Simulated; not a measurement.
# GaN: ε₂ with and without spin–orbit coupling

GaN (space group F4̄3m, No. 216), with a = 4.507 Å. Both runs use PBE on 10 × 10 × 10 k-points, from independent transitions between the bands; one adds spin–orbit coupling. The plot shows ε₂.

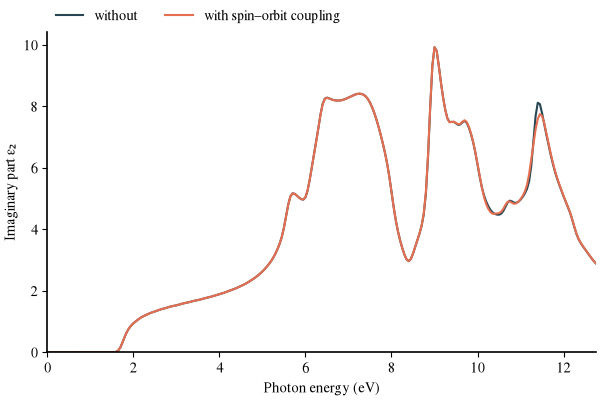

| run | smallest vertical gap (eV) | ε∞ | one peak of ε₂ (eV) |
| --- | --- | --- | --- |
| without | 1.72 | 6.09 | 9.0 |
| with spin–orbit coupling | 1.71 | 6.09 | 9.0 |

The smallest vertical gap changes by less than 0.02 eV. In the range drawn the two curves lie at most 5 % of the tallest peak apart. Small bumps can be left over from the k-mesh. Excitons are missing, so measured absorption is stronger near its onset. Local fields are left out. PBE as a rule gives too small a gap.

Values given without a source come from calculations.

Wall times of the underlying runs (SCF and optical response, GaN, 2 atoms, k-mesh 9×9×9, cutoff 420 eV, dense mesh 10×10×10), all on 4 threads of Intel Xeon Platinum 8488C (Sapphire Rapids), shared host:

| level | wall time |
| --- | --- |
| PBE | 3.1 s |
| PBE, spin-orbit | 13 s |
